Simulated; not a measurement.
# Si: how the gap follows the volume

Si in the cubic space group Fd3̄m, a = 5.444 Å. The volume was set and the cell shape and atoms relaxed; bands by the unnamed code with r²SCAN. The gap is that between the band edges, searched over the whole zone.

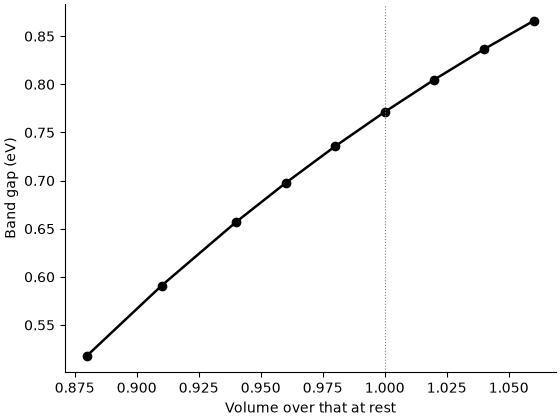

Around the cell at rest the gap widens as the crystal expands: dE_g/d(ln V) is 1.7 eV, or −18 meV/GPa. r²SCAN as a rule gives gaps that are too small; their change with strain is more reliable.

The crystal structure behind this run, an ordinary form of Si, was measured under non-ambient conditions.

Unless a measurement is named, the values are calculated.

Measured cost of this study's runs, whether or not they are used above (unnamed code, r2SCAN, Si, 2 atoms, cutoff 500 eV), all on 4 threads of Arm Neoverse V2, shared host:

| run | k-mesh | dense mesh | runs | wall time |
| --- | --- | --- | --- | --- |
| SCF | 6×6×6 | – | 1 | 0.97 s |
| cell relaxation | 8×8×8 | – | 2 | 1.2 to 2 s each |
| SCF | 8×8×8 | – | 9 | 0.56 to 0.65 s each |
| SCF, dense-mesh levels and bands, from a saved state | 8×8×8 | 14×14×14 | 9 | 1.3 to 1.4 s each |
| SCF and states at listed k-points, from a saved state | 8×8×8 | – | 23 | 0.66 to 1.3 s each |

Each time is that of one step. Some steps read the files of earlier runs, which need not all be listed here.
